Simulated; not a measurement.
# Exchange in MnO, computed in two ways

Manganosite (MnO) in the cubic space group Fm3̄m; a = 4.446 Å. Both sets of couplings belong to the same antiferromagnetic state, computed with PBEsol+U (a plane-wave cutoff of 420 eV and 10 × 10 × 5 k-points for the magnetic cell of 4 atoms), with U = 4 eV on Mn d. One comes from small turns of the moments, whose directions were held while everything else could respond; the other from the magnetic force theorem: the moments turn rigidly by small angles and nothing else responds. Energies follow E = −Σ J(ij) e(i)·e(j) with each pair counted twice, so J > 0 favours parallel moments.

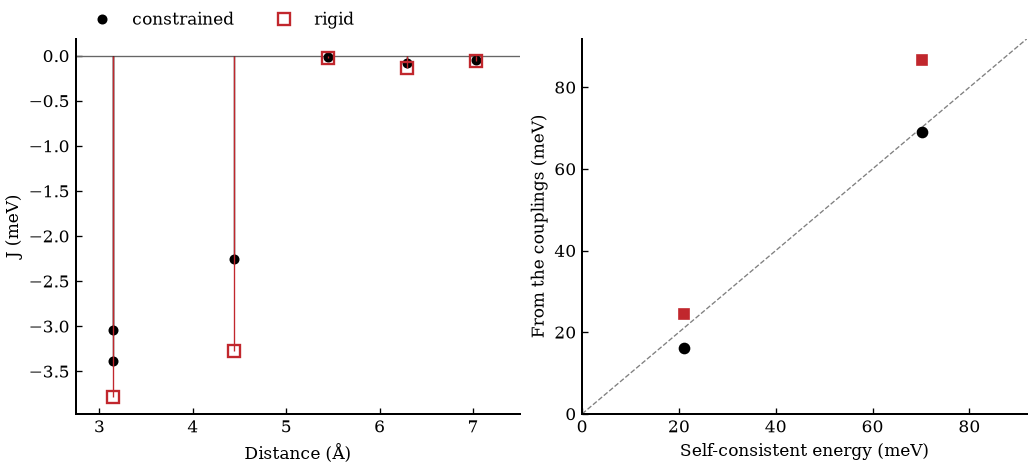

At 3.14 Å, where coupling is strongest, J is −3.21 meV with constrained and −3.75 meV with rigid moments (means over the pairs at this distance, which aren't all alike). The second plot sets the energies of two other collinear orders, as the couplings predict them, against self-consistent runs (all per magnetic atom and from this state). The constrained set is off by 5.02 meV at most, the rigid one by 16.5 meV, so for these orders the constrained couplings come closer on the whole. Rigid moments are the cheaper approximation; they can miss the size of a coupling and at times its sign. The measured Néel temperature is about 118 K (arXiv:1410.6377).

Run times and hardware (PBEsol+U, spin-polarised, MnO, cutoff 420 eV), all on 4 threads of Arm Neoverse V1, shared host:

| run | atoms | k-mesh | runs | wall time |
| --- | --- | --- | --- | --- |
| SCF | 2 | 10×10×10 | 1 | 1.1 s |
| SCF | 4 | 10×5×10 | 1 | 2 s |
| SCF, exchange couplings and bands, from a saved state | 4 | 10×10×5 | 2 | 11 s to 2 min each |

Each time is that of one step. Some steps read the files of earlier runs, which need not all be listed here.
